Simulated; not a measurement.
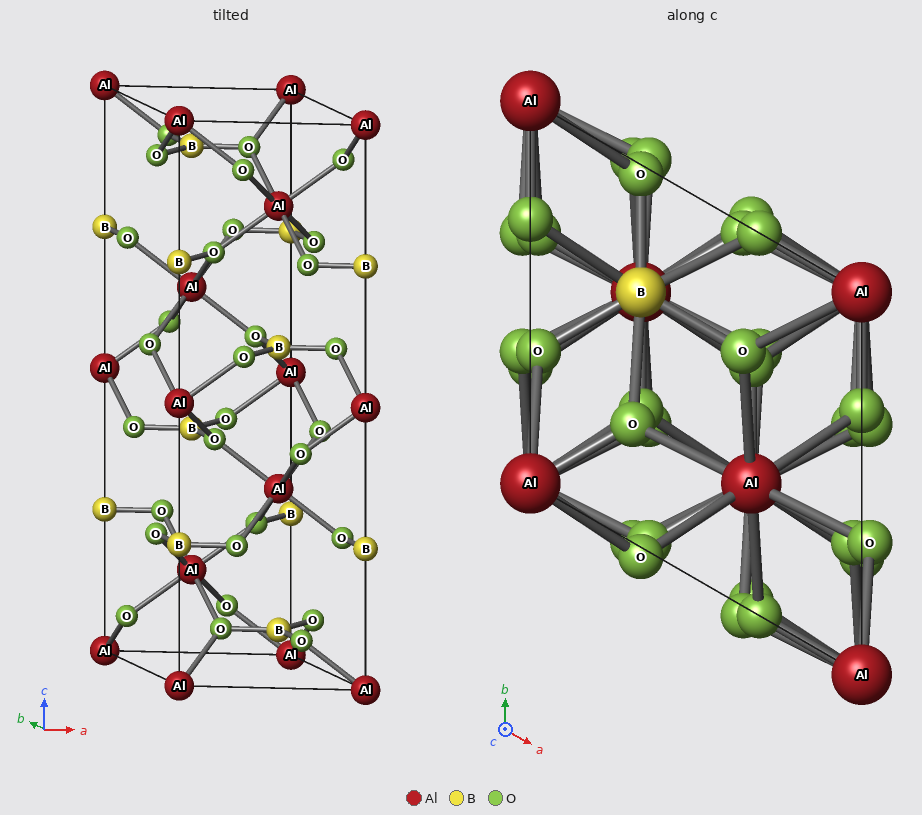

The image is a ball-and-stick drawing of a crystal, viewed slightly off an axis and along the c axis. Lines trace the edges of the conventional unit cell. Cell: a = 4.47 Å, b = 4.47 Å, c = 13.78 Å, α = 90.00°, β = 90.00°, γ = 120.00°.

Where the cell comes from: a structure as deposited in the Crystallography Open Database, scaled to 100.7 % of the listed volume. No relaxation was applied. It was the input of a calculation with the program.

Describe the crystal.

The compound is AlBO3. Space group R-3c (No. 167), lattice rhombohedral (trigonal R). It has 30 atoms to the cell (6 Al, 6 B, 18 O). The neighbours of Al are six O in an octahedral arrangement at about 1.9 Å. B bonds to three O in a trigonal planar arrangement at about 1.4 Å. O bonds to two Al and one B in a distorted trigonal planar arrangement (about 1.9 Å to Al, 1.4 Å to B). The bonds build a three-dimensional framework.

All computed values are from DFT, PAW plane waves, PBE. Settings: an energy cutoff of 420 eV, k-points about 0.24 Å⁻¹ apart, Fermi-Dirac smearing of 0.095 eV, no spin polarisation.

Metal or not?

An insulator at this level, with a gap of 5.94 eV on the k-mesh.

What are the atomic charges by Bader's partition?

Al +2.56 e; B +2.36 e; O -1.64 e.

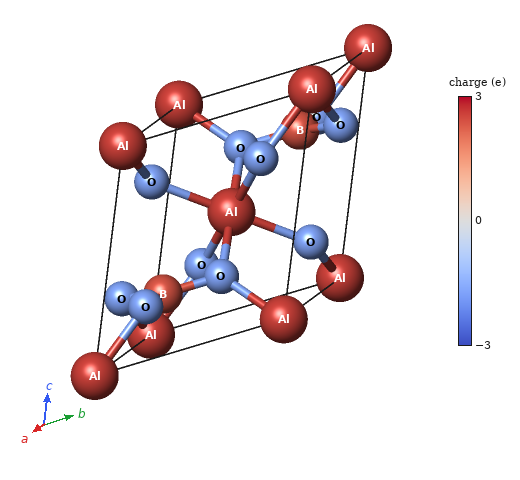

The atoms coloured by those charges. The run's cell of 10 atoms is drawn, so axes and origin can differ from the first picture.

Is the structure in equilibrium?

No. The largest force is 0.06 eV/Å, on O. The pressure is 4.9 GPa, so the cell would expand.

The run behind this (10 atoms in its input) needed 2.6 min of wall time on one thread (processor not recorded). The program was a development build.
